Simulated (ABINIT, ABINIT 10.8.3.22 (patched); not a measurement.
# How slowly RPA converges: BaO (Fm-3m)

Aim: the RPA correlation energy of BaO (Fm-3m) as bands and response cutoff rise.

Method: LDA and many-body steps on it, plane waves, in ABINIT 10.8.3.22 (patched build).

The database entry behind the starting cell differs from later determinations by our own check (about 0.7 % short), so it need not match the best structure at ambient conditions.

### Step 1. The starting structure

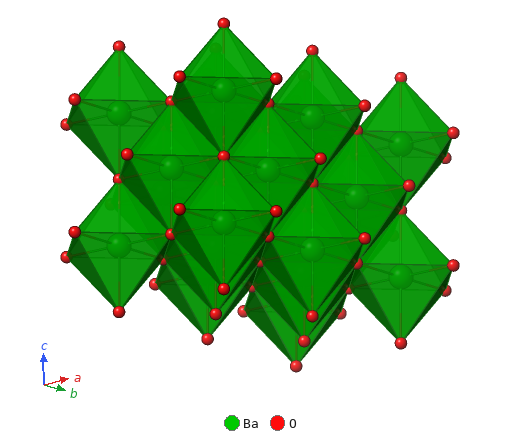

The cell as given, from a free direction (barium green, oxygen red). 1×2×1 cells are drawn. This picture shows the conventional cell, with its axes. Some periodic images of atoms are drawn too.

As a file:

```cif
data_structure
_symmetry_space_group_name_H-M 'P 1'
_symmetry_Int_Tables_number 1
_cell_length_a 3.8891
_cell_length_b 3.8891
_cell_length_c 3.8891
_cell_angle_alpha 60.000
_cell_angle_beta 60.000
_cell_angle_gamma 60.000
_cell_volume 41.59
loop_
_atom_site_label
_atom_site_type_symbol
_atom_site_fract_x
_atom_site_fract_y
_atom_site_fract_z
_atom_site_occupancy
Ba1 Ba 0.00000 0.00000 0.00000 1
O2 O 0.50000 0.50000 0.50000 1
```

The cell and positions come from the Crystallography Open Database and are kept as given unless a step says otherwise. Spin-orbit coupling is left out unless a step names it.

### Step 2. Empty states on the mesh, 4×4×4 mesh, 199 bands

This step: ABINIT 10.8.3.22 (patched build); DFT, LDA, plane waves, norm-conserving pseudopotentials.

The sums over transitions need many empty states on a uniform mesh; this step solves for them.

The input, run.abi:

```
acell 3*1.0 Angstrom
rprim 
  -0.000000000000 2.750000000000 2.750000000000
  2.750000000000 -0.000000000000 2.750000000000
  2.750000000000 2.750000000000 -0.000000000000
ntypat 2
znucl 56 8
natom 2
typat 1 2
xred 
  0.000000000000 0.000000000000 0.000000000000
  0.500000000000 0.500000000000 0.500000000000
pp_dirpath "pseudos"
pseudos "Ba.upf, O.upf"
ecut 36
ngkpt 4 4 4
nshiftk 1
shiftk 0 0 0
kptopt 1
chksymbreak 0
iscf -2
irdden 1
istwfk *1
nband 199
nbdbuf 18
tolwfr 1e-09
nstep 60
prtvol 0
indata_prefix "in"
outdata_prefix "out"
tmpdata_prefix "tmp"
```

Command:

```sh
$ abinit run.abi > log
```

Numbers of over 12 decimals in the logs are rounded to 6 here.

What it wrote:

```text
.Version 10.8.3.22 of ABINIT. v10.8.2 released Aug 2026.

 Symmetries : space group Fm -3 m (#225); Bravais cF (face-center cubic)
[... echo of the input left out ...]
== DATASET  1 ==================================================================
-   mpi_nproc: 1, omp_nthreads: -1 (-1 if OMP is not activated)

--- !DatasetInfo
iteration_state: {dtset: 1, }
dimensions: {natom: 2, nkpt: 8, mband: 199, nsppol: 1, nspinor: 1, nspden: 1, mpw: 2914, }
cutoff_energies: {ecut:  36.0, pawecutdg:  -1.0, }
electrons: {nelect:   1.60000000E+01, charge:   0.00000000E+00, occopt:   1.00000000E+00, tsmear:   1.00000000E-02, }

 Real(R)+Recip(G) space primitive vectors, cartesian coordinates (Bohr,Bohr^-1):
 R(1)=  0.0000000  5.1967468  5.1967468  G(1)= -0.0962140  0.0962140  0.0962140
 R(2)=  5.1967468  0.0000000  5.1967468  G(2)=  0.0962140 -0.0962140  0.0962140
 R(3)=  5.1967468  5.1967468  0.0000000  G(3)=  0.0962140  0.0962140 -0.0962140
 Unit cell volume ucvol=  2.8068854E+02 bohr^3
 Angles (23,13,12)=  6.00000000E+01  6.00000000E+01  6.00000000E+01 degrees

 getcut: wavevector=  0.0000  0.0000  0.0000  ngfft=  40  40  40
         ecut(hartree)=     36.000   => boxcut(ratio)=   2.01510

--- Pseudopotential description ------------------------------------------------
- Ba Generated using ONCVPSP code by D. R. Hamann
- 56.00000  10.00000  180309                  znucl, zion, pspdat
12 -1012 2 -1 1912                            pspcod,pspxc,lmax,lloc,mmax
     nproj     2     2     2
  pspatm : epsatm=   25.95172157
         --- l  ekb(1:nproj) -->
             0    6.668455    0.685657
             1    5.046948    0.410312
             2    2.551809    0.419281
 pspatm: atomic psp has been read  and splines computed

- O Generated using ONCVPSP code by D. R. Hamann
-  8.00000   6.00000  201201                  znucl, zion, pspdat
12 -1012 2 -1 926                             pspcod,pspxc,lmax,lloc,mmax
     nproj     2     2     1
  pspatm : epsatm=    6.27558587
         --- l  ekb(1:nproj) -->
[...]
2   -1.033686
 pspatm: atomic psp has been read  and splines computed

--------------------------------------------------------------------------------

================================================================================
 prteigrs : about to open file out_EIG
 Non-SCF case, kpt    1 (  0.00000  0.00000  0.00000), residuals and eigenvalues=
  5.65E-11  5.48E-11  4.10E-11  4.68E-11  1.61E-10  2.39E-10  3.47E-10  4.72E-10
  1.42E-10  4.34E-11  7.31E-11  2.17E-10  2.86E-11  2.29E-10  1.15E-10  1.13E-10
  2.18E-10  5.71E-10  6.90E-11  9.13E-11  4.84E-10  3.98E-11  9.28E-11  3.66E-10
[...]
6.55E-04  1.08E-04  3.15E-06  7.42E-06  3.91E-04  3.49E-06  1.06E-05
 -7.4914E-01 -3.4096E-01 -1.7546E-01 -1.7546E-01 -1.7546E-01  1.8349E-01
  1.8349E-01  1.8349E-01  3.2599E-01  3.7068E-01  3.7068E-01  3.7068E-01
  4.5780E-01  4.5780E-01  5.3982E-01  8.6013E-01  8.6013E-01  8.6013E-01
[...]
5.7639E+00  5.7642E+00  5.7949E+00  5.7949E+00  5.7951E+00  5.7973E+00
  5.7983E+00  5.8176E+00  5.8302E+00  5.8302E+00  5.8353E+00  5.8435E+00
  5.8435E+00
 prteigrs : prtvol=0 or 1, do not print more k-points.

--- !ResultsGS
iteration_state: {dtset: 1, }
comment   : Summary of ground state results
lattice_vectors:
- [ -0.0000000,   5.1967468,   5.1967468, ]
- [  5.1967468,  -0.0000000,   5.1967468, ]
- [  5.1967468,   5.1967468,  -0.0000000, ]
lattice_lengths: [   7.34931,    7.34931,    7.34931, ]
lattice_angles: [ 60.000,  60.000,  60.000, ] # degrees, (23, 13, 12)
lattice_volume:   2.8068854E+02
convergence: {deltae:  0.000E+00, res2:  0.000E+00, residm:  9.916E-10, diffor:  0.000E+00, }
etotal    :  -4.47870849E+01
entropy   :   0.00000000E+00
fermie    :   2.00147958E-01
cartesian_stress_tensor: null
pressure_GPa: null
xred      :
- [  0.0000E+00,   0.0000E+00,   0.0000E+00, Ba]
- [  5.0000E-01,   5.0000E-01,   5.0000E-01,  O]
cartesian_forces: null
force_length_stats: {min: null, max: null, mean: null, }

 Integrated electronic density in atomic spheres:
 ------------------------------------------------
 Atom  Sphere_radius  Integrated_density
[...]
================================================================================

 ----iterations are completed or convergence reached----

 Mean square residual over all n,k,spin=   31.915E-11; max=  99.156E-11
 reduced coordinates (array xred) for    2 atoms
       0.000000000000      0.000000000000      0.000000000000
       0.500000000000      0.500000000000      0.500000000000

 cartesian coordinates (angstrom) at end:
    1      0.000000     0.000000     0.000000
    2      2.750000     2.750000     2.750000
 length scales=  1.889726125908  1.889726125908  1.889726125908 bohr
              =  1.000000000000  1.000000000000  1.000000000000 angstroms
 prteigrs : about to open file out_EIG
 Eigenvalues (hartree) for nkpt=   8  k points:
 kpt#   1, nband=199, wtk=  0.01563, kpt=  0.0000  0.0000  0.0000 (reduced coord)
[...]
5.28201    5.28201    5.44778    5.44778    5.44778    5.57099    5.57099    5.57099
   5.69240    5.76387    5.76387    5.76418    5.79492    5.79492    5.79508    5.79729
   5.79827    5.81763    5.83024    5.83024    5.83529    5.84347    5.84347
 prteigrs : prtvol=0 or 1, do not print more k-points.

== END DATASET(S) ==============================================================
================================================================================

 -outvars: echo values of variables after computation  --------
            nband         199
             nkpt           8
          spgroup         225
 [... the other variables as echoed above ...]

 Calculation completed.
```

Wall time 1.9 min (1 MPI rank of Intel Xeon Platinum 8488C (Sapphire Rapids), shared host); peak memory 0.15 GiB.

Numbers from this step:

```yaml
gap: 1.801 eV
k_of_the_valence_top: 0.5, 0.5, 0
k_of_the_conduction_bottom: 0.5, 0.5, 0
least_direct_gap: 1.801 eV
k_points_computed: 8
lowest_point_of_the_top_converged_band_above_the_valence_top: 135.3154 eV
```

On this mesh the gap is 1.801 eV.

The density comes from a self-consistent run that is not shown.

### Step 3. RPA energy: 4×4×4 mesh, 36 bands, screening to 54.4 eV

The RPA dielectric matrix is built and inverted for each q.

This step: RPA screening on LDA, plane waves, norm-conserving pseudopotentials.

run.abi: that of step 2 with these lines changed.

```diff
@@ -20,10 +20,15 @@
 chksymbreak 0
-iscf -2
-irdden 1
 istwfk *1
-nband 199
-nbdbuf 18
-tolwfr 1e-09
-nstep 60
-prtvol 0
+occopt 1
+irdwfk 1
+optdriver 3
+nband 36
+ecuteps 2
+inclvkb 2
+awtr 1
+symchi 1
+gwcalctyp 1
+nfreqre 0
+nfreqim 8
+gwrpacorr 1
 indata_prefix "in"
```

Command:

```sh
$ abinit run.abi > log
```

What it wrote:

```text
.Version 10.8.3.22 of ABINIT. v10.8.2 released Aug 2026.

 Symmetries : space group Fm -3 m (#225); Bravais cF (face-center cubic)
[... echo of the input left out ...]
== DATASET  1 ==================================================================
-   mpi_nproc: 1, omp_nthreads: -1 (-1 if OMP is not activated)

--- !DatasetInfo
iteration_state: {dtset: 1, }
dimensions: {natom: 2, nkpt: 8, mband: 36, nsppol: 1, nspinor: 1, nspden: 1, mpw: 2914, }
cutoff_energies: {ecut:  36.0, pawecutdg:  -1.0, }
electrons: {nelect:   1.60000000E+01, charge:   0.00000000E+00, occopt:   1.00000000E+00, tsmear:   1.00000000E-02, }

 SCREENING: Calculation of the susceptibility and dielectric matrices

 Based on a program developped by R.W. Godby, V. Olevano, G. Onida, and L. Reining.
 Incorporated in ABINIT by V. Olevano, G.-M. Rignanese, and M. Torrent.
.Using double precision arithmetic ; gwpc =  8

[... cell and pseudopotentials left out ...]
--------------------------------------------------------------------------------

 ==== K-mesh for the wavefunctions ====
 Number of points in the irreducible wedge :     8
[... list of points left out ...]
 Together with 48 symmetry operations and time-reversal symmetry
 yields    64 points in the full Brillouin Zone.

 ==== Q-mesh for the screening function ====
 Number of points in the irreducible wedge :     8
[... list of points left out ...]
 Together with 48 symmetry operations and time-reversal symmetry
 yields    64 points in the full Brillouin Zone.

 setmesh: FFT mesh size selected  =    24x   24x   24
          total number of points  =        13824

 vcoul_init : cutoff-mode = AUXILIARY_FUNCTION
 q-points for optical limit:   1
     1)      0.000010    0.000020    0.000030

- screening: taking advantage of time-reversal symmetry
- Maximum band index for partially occupied states nbvw = 8
- Remaining bands to be divided among processors   nbcw = 28
- Number of bands treated by each node ~28

 Number of electrons calculated from density =   16.0000; Expected =   16.0000
 average of density, n =  0.057003
 r_s =    1.6119
 omega_plasma =   23.0305 [eV]

 calculating chi0 at frequencies [eV] :
  1    0.000000E+00    0.000000E+00
  2    0.000000E+00    1.343289E+03
  3    0.000000E+00    2.404413E+02
[...]
8    0.000000E+00    3.079585E+00
  9    0.000000E+00    5.512287E-01

--------------------------------------------------------------------------------
  q-point number  1        q = ( 0.000000, 0.000000, 0.000000) [r.l.u.]
--------------------------------------------------------------------------------
[... chi0 elements left out ...]
  [... further frequencies ...]

 For q-point:  0.000010 0.000020 0.000030
  dielectric constant =   4.3987
  dielectric constant without local fields =   4.8117

  Average fulfillment of the sum rule on Im[epsilon] for q-point    1 :     56.95  [%]
[... wings left out ...]
  q-point number  2        q = ( 0.250000, 0.000000, 0.000000) [r.l.u.]
--------------------------------------------------------------------------------
[... chi0 elements left out ...]
  [... further frequencies ...]

  Average fulfillment of the sum rule on Im[epsilon] for q-point    2 :     78.20  [%]

 [... 6 further q-points ...]
```

Run time: 6.7 s. Hardware: 1 MPI rank; peak memory 0.15 GiB.

Numbers from this step:

- ε∞ with local fields, on this mesh, along the program's q direction: 4.399
- the same without local fields: 4.812
- plasma frequency: 23.03 eV
- plane waves in the screening matrix: 27
- RPA correlation energy: -8.784 eV

Local fields lower ε∞ by 9 %. On a Γ-centred mesh this coarse the value itself is usually too large, while a short band sum pulls it down.

### Step 4. RPA energy: 4×4×4 mesh, 69 bands, screening to 89.8 eV

run.abi: that of step 3 with these lines changed.

```diff
@@ -24,4 +24,4 @@
 optdriver 3
-nband 36
-ecuteps 2
+nband 69
+ecuteps 3.3
 inclvkb 2
```

Command:

```sh
$ abinit run.abi > log
```

What it wrote:

```text
.Version 10.8.3.22 of ABINIT. v10.8.2 released Aug 2026.

 Symmetries : space group Fm -3 m (#225); Bravais cF (face-center cubic)
[... echo of the input left out ...]
== DATASET  1 ==================================================================
-   mpi_nproc: 1, omp_nthreads: -1 (-1 if OMP is not activated)

--- !DatasetInfo
iteration_state: {dtset: 1, }
dimensions: {natom: 2, nkpt: 8, mband: 69, nsppol: 1, nspinor: 1, nspden: 1, mpw: 2914, }
cutoff_energies: {ecut:  36.0, pawecutdg:  -1.0, }
electrons: {nelect:   1.60000000E+01, charge:   0.00000000E+00, occopt:   1.00000000E+00, tsmear:   1.00000000E-02, }

 SCREENING: Calculation of the susceptibility and dielectric matrices

 Based on a program developped by R.W. Godby, V. Olevano, G. Onida, and L. Reining.
 Incorporated in ABINIT by V. Olevano, G.-M. Rignanese, and M. Torrent.
.Using double precision arithmetic ; gwpc =  8

[... cell and pseudopotentials left out ...]
--------------------------------------------------------------------------------

 ==== K-mesh for the wavefunctions ====
 Number of points in the irreducible wedge :     8
[...]
- Number of bands treated by each node ~61

 Number of electrons calculated from density =   16.0000; Expected =   16.0000
 average of density, n =  0.057003
 r_s =    1.6119
 omega_plasma =   23.0305 [eV]

 calculating chi0 at frequencies [eV] :
  1    0.000000E+00    0.000000E+00
  2    0.000000E+00    1.343289E+03
  3    0.000000E+00    2.404413E+02
[...]
8    0.000000E+00    3.079585E+00
  9    0.000000E+00    5.512287E-01

--------------------------------------------------------------------------------
  q-point number  1        q = ( 0.000000, 0.000000, 0.000000) [r.l.u.]
--------------------------------------------------------------------------------
[... chi0 elements left out ...]
  [... further frequencies ...]

 For q-point:  0.000010 0.000020 0.000030
  dielectric constant =   4.3729
  dielectric constant without local fields =   4.8287

  Average fulfillment of the sum rule on Im[epsilon] for q-point    1 :     75.94  [%]
[... wings left out ...]
  q-point number  2        q = ( 0.250000, 0.000000, 0.000000) [r.l.u.]
--------------------------------------------------------------------------------
[... chi0 elements left out ...]
  [... further frequencies ...]

  Average fulfillment of the sum rule on Im[epsilon] for q-point    2 :     89.00  [%]

 [... 6 further q-points ...]
```

Wall time 16 s (1 MPI rank); peak memory 0.23 GiB.

This step gave:

```
ε∞ with local fields, on this mesh, along the program's q direction : 4.373
the same without local fields                                       : 4.829
plasma frequency                                                    : 23.03 eV
plane waves in the screening matrix                                 : 65
RPA correlation energy                                              : -14.21 eV
```

(Part 1 of 2 ends here.)

[Paths, hosts, dates, memory and timing lines, banners, echoed tables and standing remarks are left out of the program output.]

[Logs are printed without paths, hosts, clocks, repeated set-up lines and the standing remarks that a program may print on its own settings, such as how far it seeks lower states.]

[Runs of the session that timed out or met a known fault of the program may be left out.]

[Hosts, paths, dates, database ids (printed as entryN), source tags and the programs' standing remarks are cut or masked in the printed files.]

[G0W0 gaps are taken among the corrected bands and points alone; a level outside them can change the order at an edge.]

[Where the unnamed code stands beside ABINIT at settings called matched, ABINIT's density can come from a denser mesh and the files from another edition; pairs whose starting gaps differed by over 0.03 eV were left out, so agreement reads better than it is.]
